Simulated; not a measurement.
# GdBi: which moments are parallel?

GdBi (space group Fm3̄m, No. 225). Collinear spins, PBE+U. Red arrows stand for moments up, blue ones for moments down; the arrows' direction in space is only a way to draw them. Other atoms are drawn small. Thin lines mark a cell that repeats in the calculation.

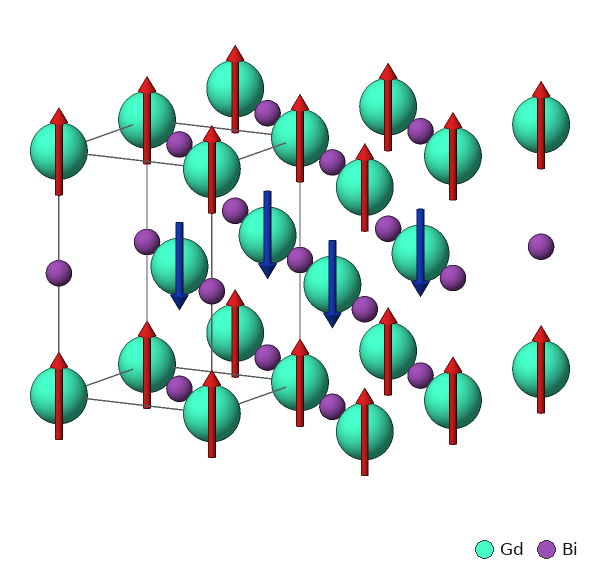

The Gd atoms carry 7.10 μB each, as the program attributes them to the atoms. Counted once each, as many moments point up as down, so the order is antiferromagnetic; the picture shows some atoms more than once. Seen from any one Gd atom, of the 12 Gd at 4.52 Å, 4 are parallel and 8 antiparallel; all six Gd at 6.39 Å are parallel. Whether this order is the lowest in energy takes runs of other orders to tell.

Cost of the run (SCF, PBE+U, spin-polarised, GdBi, 4 atoms, k-mesh 8×4×8, cutoff 420 eV): 5.4 s of wall time on 4 threads of Arm Neoverse V2, shared host.
